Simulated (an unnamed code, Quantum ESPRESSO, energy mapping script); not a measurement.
# CuF2 monolayer: energy mapping under PBE, QE, GBRV

Aim: the exchange couplings of CuF2 monolayer from the energies of a few collinear orders, and the ordering temperature that they give.

Method: PBE; plane waves, collinear spin, no spin–orbit coupling, in Quantum ESPRESSO 7.5.

### 1. Set-up

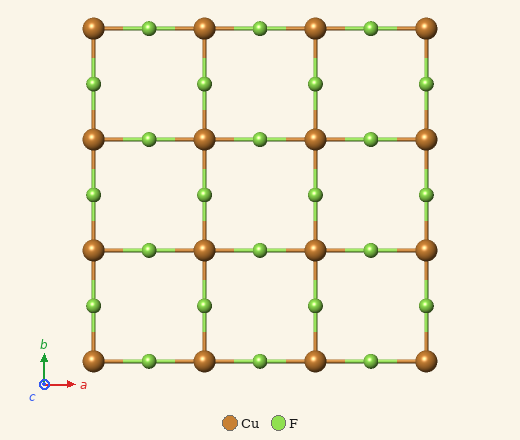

The starting structure, seen from above (copper orange, fluorine green). 3×3×1 cells are drawn. Some periodic images of atoms are drawn too.

The cell holds 3 atoms: 1 Cu and 2 F. Cell: a = 3.733 Å, b = 3.733 Å, c = 15.000 Å, α = 90.0°, β = 90.0°, γ = 90.0°. It derives from CuF2. one layer cut from the bulk crystal, unrelaxed, 15 A of vacuum. Vacuum lies along c.

The cell comes from a database of computed structures, and need not be the one that the compound takes in experiment.

No correction acts on the open shell here, which makes this the cheap baseline. These runs use Quantum ESPRESSO.

### 2. Run 1 (parallel; cell A, 6 atoms)

Each cell gets its own parallel run on the same mesh, so that most of the mesh error cancels in the differences.

The potential files are GBRV's for PBE; pw.x takes the functional from them.

pw.in

```
&control
  calculation = 'scf'
  prefix = 'pw'
  outdir = './tmp/'
  pseudo_dir = './pseudo/'
  verbosity = 'low'
/
&system
  ibrav = 0
  nat = 6
  ntyp = 2
  ecutwfc = 45
  ecutrho = 360
  nbnd = 47
  occupations = 'smearing'
  smearing = 'fd'
  degauss = 0.00367493
  nspin = 2
  starting_magnetization(1) = 0.0526
/
&electrons
  conv_thr = 1.5e-08
  electron_maxstep = 120
  mixing_beta = 0.3
  mixing_mode = 'plain'
/
ATOMIC_SPECIES
  Cu 63.5460 Cu.upf
  F 18.9984 F.upf
CELL_PARAMETERS angstrom
  3.73279800 0.00000000 0.00000000
  0.00000000 7.46559600 0.00000000
  0.00000000 0.00000000 15.00000000
ATOMIC_POSITIONS crystal
  Cu 0.00000000 0.00000000 0.50000000
  Cu 0.00000000 0.50000000 0.50000000
  F 0.50000000 0.00000000 0.50000000
  F 0.50000000 0.50000000 0.50000000
  F 0.00000000 0.25000000 0.50000000
  F 0.00000000 0.75000000 0.50000000
K_POINTS automatic
  7 4 1 0 0 0
```

The run is started by

```
OMP_NUM_THREADS=1 mpirun -n 8 pw.x -nk 4 -in pw.in > pw.out
```

Log:

```text
Program PWSCF v.7.5 starts
[...]
unit-cell volume          =    2820.8944 (a.u.)^3
     number of atoms/cell      =            6
[...]
number of electrons       =        66.00
     number of Kohn-Sham states=           47
     kinetic-energy cutoff     =      45.0000  Ry
     charge density cutoff     =     360.0000  Ry
     scf convergence threshold =      1.5E-08
[...]
Exchange-correlation=  SLA  PW   PBX  PBC
[...]
atomic species   magnetization
[...]
8 Sym. Ops., with inversion, found
[...]
number of k points=    12  Fermi-Dirac smearing, width (Ry)=  0.0037
[...]
iteration #  1     ecut=    45.00 Ry     beta= 0.30
[...]
total energy              =   -1001.75925414 Ry
     estimated scf accuracy    <       1.06195889 Ry
     total magnetization       =     0.87 Bohr mag/cell
     absolute magnetization    =     1.01 Bohr mag/cell
     iteration #  2     ecut=    45.00 Ry     beta= 0.30
[...]
total energy              =   -1002.00355627 Ry
     estimated scf accuracy    <       0.16611982 Ry
     total magnetization       =     0.62 Bohr mag/cell
     absolute magnetization    =     0.67 Bohr mag/cell
     iteration #  3     ecut=    45.00 Ry     beta= 0.30
[...]
total energy              =   -1002.01622145 Ry
     estimated scf accuracy    <       0.04065178 Ry
     total magnetization       =     0.72 Bohr mag/cell
     absolute magnetization    =     0.76 Bohr mag/cell
     iteration #  4     ecut=    45.00 Ry     beta= 0.30
[...]
total energy              =   -1002.01484024 Ry
     estimated scf accuracy    <       0.02244414 Ry
     total magnetization       =     0.68 Bohr mag/cell
     absolute magnetization    =     0.71 Bohr mag/cell
     iteration #  5     ecut=    45.00 Ry     beta= 0.30
[...]
total energy              =   -1002.01431988 Ry
     estimated scf accuracy    <       0.13487237 Ry
     total magnetization       =     0.67 Bohr mag/cell
     absolute magnetization    =     0.70 Bohr mag/cell
     iteration #  6     ecut=    45.00 Ry     beta= 0.30
[...]
total energy              =   -1002.01964794 Ry
     estimated scf accuracy    <       0.00250738 Ry
     total magnetization       =     0.58 Bohr mag/cell
     absolute magnetization    =     0.59 Bohr mag/cell
     iteration #  7     ecut=    45.00 Ry     beta= 0.30
[...]
total energy              =   -1002.01978582 Ry
     estimated scf accuracy    <       0.00275306 Ry
     total magnetization       =     0.58 Bohr mag/cell
     absolute magnetization    =     0.60 Bohr mag/cell
     iteration #  8     ecut=    45.00 Ry     beta= 0.30
[...]
total energy              =   -1002.02059375 Ry
     estimated scf accuracy    <       0.00200991 Ry
     total magnetization       =     0.56 Bohr mag/cell
     absolute magnetization    =     0.58 Bohr mag/cell
     iteration #  9     ecut=    45.00 Ry     beta= 0.30
[...]
total energy              =   -1002.02066490 Ry
     estimated scf accuracy    <       0.00764775 Ry
     total magnetization       =     0.47 Bohr mag/cell
     absolute magnetization    =     0.48 Bohr mag/cell
     iteration # 10     ecut=    45.00 Ry     beta= 0.30
[...]
total energy              =   -1002.02065821 Ry
     estimated scf accuracy    <       0.00399637 Ry
     total magnetization       =     0.34 Bohr mag/cell
     absolute magnetization    =     0.35 Bohr mag/cell
[...]
total energy              =   -1002.02119356 Ry
[...]
iteration # 26     ecut=    45.00 Ry     beta= 0.30
[...]
total energy              =   -1002.02120409 Ry
     estimated scf accuracy    <       0.00000034 Ry
     total magnetization       =    -0.01 Bohr mag/cell
     absolute magnetization    =     0.01 Bohr mag/cell
     iteration # 27     ecut=    45.00 Ry     beta= 0.30
[...]
total energy              =   -1002.02120510 Ry
     estimated scf accuracy    <       0.00000019 Ry
     total magnetization       =    -0.00 Bohr mag/cell
     absolute magnetization    =     0.00 Bohr mag/cell
     iteration # 28     ecut=    45.00 Ry     beta= 0.30
[...]
total energy              =   -1002.02120476 Ry
     estimated scf accuracy    <       0.00000004 Ry
     total magnetization       =    -0.00 Bohr mag/cell
     absolute magnetization    =     0.00 Bohr mag/cell
     iteration # 29     ecut=    45.00 Ry     beta= 0.30
[...]
total energy              =   -1002.02120523 Ry
     estimated scf accuracy    <       0.00000002 Ry
     total magnetization       =     0.00 Bohr mag/cell
[...]
atom   6 (R=0.206)  charge=  6.2302  magn=  0.0001
     End of self-consistent calculation
 ------ SPIN UP ------------
          k = 0.0000 0.0000 0.0000 ( 14385 PWs)   bands (ev):
  -116.1446-116.1440 -73.7563 -73.7552 -73.7490 -73.7483 -73.1070 -73.1067
   -26.9220 -26.5684 -26.4169 -26.2186 -10.9192  -9.4160  -9.4131  -9.0985
    -8.2048  -8.1063  -8.0755  -7.5179  -7.4066  -6.9863  -6.7655  -6.7632
    -6.3130  -5.9335  -5.9301  -5.9214  -5.7267  -5.6936  -5.6588  -5.1216
    -4.8951  -4.4296  -0.3860   1.2300   1.6246   2.3895   2.7989   3.1782
     3.3654   3.5615   4.1348   4.3295   4.5736   5.3445   6.0816
          k = 0.0000 0.1250 0.0000 ( 14414 PWs)   bands (ev):
  -116.1446-116.1440 -73.7563 -73.7553 -73.7490 -73.7483 -73.1069 -73.1067
   -26.8852 -26.6555 -26.3529 -26.2331 -10.7342  -9.6823  -9.3806  -9.1666
    -8.1782  -8.0868  -7.9542  -7.4799  -7.3513  -7.1306  -7.1219  -6.9497
    -5.9654  -5.9288  -5.9227  -5.7256  -5.7156  -5.6971  -5.3446  -5.2303
    -5.0182  -4.5371  -0.1164   1.3650   1.6201   1.8004   2.3536   3.1704
     3.3127   3.5503   4.2191   4.4152   5.3198   5.3321   6.0025
          k = 0.0000-0.2500 0.0000 ( 14430 PWs)   bands (ev):
  -116.1446-116.1440 -73.7562 -73.7554 -73.7490 -73.7483 -73.1070 -73.1067
   -26.7858 -26.7858 -26.2779 -26.2779 -10.2474 -10.2472  -9.2892  -9.2890
    -8.1246  -8.1245  -7.5877  -7.5876  -7.3493  -7.3493  -7.1932  -7.1932
[...]
3.7039   3.7039   4.0761   4.0761   6.0984   6.0985   6.2279
          k = 0.1429 0.0000 0.0000 ( 14379 PWs)   bands (ev):
  -116.1446-116.1440 -73.7563 -73.7552 -73.7491 -73.7484 -73.1069 -73.1067
[...]
3.6063   3.7672   4.3379   4.5491   4.7870   5.5083   6.3537
          k = 0.1429 0.1250 0.0000 ( 14403 PWs)   bands (ev):
  -116.1446-116.1440 -73.7563 -73.7553 -73.7491 -73.7484 -73.1069 -73.1067
[...]
3.4854   3.7877   4.3622   4.6267   5.5087   5.5432   6.2172
          k = 0.1429-0.2500 0.0000 ( 14408 PWs)   bands (ev):
  -116.1446-116.1440 -73.7562 -73.7554 -73.7491 -73.7484 -73.1069 -73.1067
[...]
3.8668   3.8668   4.3042   4.3042   6.2791   6.2915   6.2916
          k = 0.2857 0.0000 0.0000 ( 14387 PWs)   bands (ev):
  -116.1446-116.1440 -73.7563 -73.7552 -73.7494 -73.7487 -73.1069 -73.1067
[...]
4.2636   4.3763   4.9456   5.2055   5.4241   5.8086   5.9830
          k = 0.2857 0.1250 0.0000 ( 14389 PWs)   bands (ev):
  -116.1446-116.1440 -73.7562 -73.7553 -73.7494 -73.7487 -73.1069 -73.1067
[...]
4.0508   4.4362   4.7730   5.2447   5.9653   6.0610   6.0691
          k = 0.2857-0.2500 0.0000 ( 14406 PWs)   bands (ev):
  -116.1446-116.1440 -73.7562 -73.7554 -73.7494 -73.7487 -73.1069 -73.1067
[...]
4.3205   4.3205   4.9318   4.9318   6.1953   6.1953   6.4070
          k = 0.4286 0.0000 0.0000 ( 14343 PWs)   bands (ev):
  -116.1446-116.1440 -73.7563 -73.7552 -73.7497 -73.7490 -73.1069 -73.1067
[...]
4.2521   5.1886   5.1981   5.3281   5.7715   5.9462   5.9780
          k = 0.4286 0.1250 0.0000 ( 14347 PWs)   bands (ev):
[...]
k = 0.4286-0.2500 0.0000 ( 14326 PWs)   bands (ev):
[...]
------ SPIN DOWN ----------
          k = 0.0000 0.0000 0.0000 ( 14385 PWs)   bands (ev):
[...]
k = 0.0000 0.1250 0.0000 ( 14414 PWs)   bands (ev):
[...]
k = 0.0000-0.2500 0.0000 ( 14430 PWs)   bands (ev):
[...]
k = 0.1429 0.0000 0.0000 ( 14379 PWs)   bands (ev):
[...]
k = 0.1429 0.1250 0.0000 ( 14403 PWs)   bands (ev):
[...]
k = 0.1429-0.2500 0.0000 ( 14408 PWs)   bands (ev):
[...]
k = 0.2857 0.0000 0.0000 ( 14387 PWs)   bands (ev):
[...]
k = 0.2857 0.1250 0.0000 ( 14389 PWs)   bands (ev):
  -116.1434-116.1427 -73.7546 -73.7536 -73.7481 -73.7473 -73.1065 -73.1062
[...]
4.0498   4.4357   4.7724   5.2444   5.9650   6.0604   6.0686
          k = 0.2857-0.2500 0.0000 ( 14406 PWs)   bands (ev):
  -116.1434-116.1427 -73.7545 -73.7537 -73.7481 -73.7473 -73.1065 -73.1062
[...]
4.3198   4.3198   4.9313   4.9313   6.1948   6.1948   6.4067
          k = 0.4286 0.0000 0.0000 ( 14343 PWs)   bands (ev):
  -116.1434-116.1427 -73.7547 -73.7535 -73.7483 -73.7475 -73.1065 -73.1061
[...]
4.2516   5.1877   5.1973   5.3278   5.7709   5.9457   5.9777
          k = 0.4286 0.1250 0.0000 ( 14347 PWs)   bands (ev):
  -116.1434-116.1427 -73.7546 -73.7536 -73.7483 -73.7475 -73.1065 -73.1061
[...]
-4.1319  -2.8067   2.2112   2.6964   3.1233   3.4726   3.7279   4.2638
     4.3762   5.0405   5.3477   5.3551   5.3586   5.4946   5.9312
          k = 0.4286-0.2500 0.0000 ( 14326 PWs)   bands (ev):
  -116.1434-116.1427 -73.7545 -73.7537 -73.7483 -73.7475 -73.1065 -73.1061
   -26.5183 -26.5182 -26.3817 -26.3816 -10.9969 -10.9967 -10.0537 -10.0534
    -8.9242  -8.9241  -8.1714  -8.1713  -7.8886  -7.8886  -6.4866  -6.4866
    -5.5019  -5.5015  -5.3576  -5.3573  -5.1153  -5.1149  -4.9298  -4.9294
    -3.4127  -3.4119   2.6880   2.6881   2.9023   2.9023   4.2276   4.2276
     4.7335   4.7335   4.7489   4.7489   5.7988   5.7988   5.8529
     the Fermi energy is    -4.1827 ev
!    total energy              =   -1002.02120527 Ry
     estimated scf accuracy    <          7.2E-09 Ry
     smearing contrib. (-TS)   =      -0.00133733 Ry
     internal energy E=F+TS    =   -1002.01986794 Ry
     The total energy is F=E-TS. E is the sum of the following terms:
     one-electron contribution =   -2935.72775808 Ry
     hartree contribution      =    1473.97651652 Ry
     xc contribution           =    -114.79167425 Ry
     ewald contribution        =     574.52304787 Ry
     total magnetization       =     0.00 Bohr mag/cell
     absolute magnetization    =     0.00 Bohr mag/cell
     convergence has been achieved in  30 iterations
=------------------------------------------------------------------------------=
   JOB DONE.
=------------------------------------------------------------------------------=
```

The job ended after 96 s (8 MPI ranks of Arm Neoverse V2, shared host; peak memory 2.4 GiB).

No atom keeps a moment above 0.05 μB.

The run ends non-magnetic, not as typed: a moment turned or collapsed in the SCF or in the program's search for a lower state.

(Continued in part 2 of 2.)

[Logs and program files are shortened in this print: banners, set-up blocks, solver, clock and traceback lines can be left out without a mark of their own.]

[Logs are printed without paths, hosts, clocks, repeated set-up lines and the standing remarks that a program may print on its own settings, such as how far it seeks lower states.]

[Hosts, paths, dates, database ids (printed as entryN), source tags and the programs' standing remarks are cut or masked in the printed files.]

[Where a cell is said to come from a database of computed structures, the database is the Materials Project.]
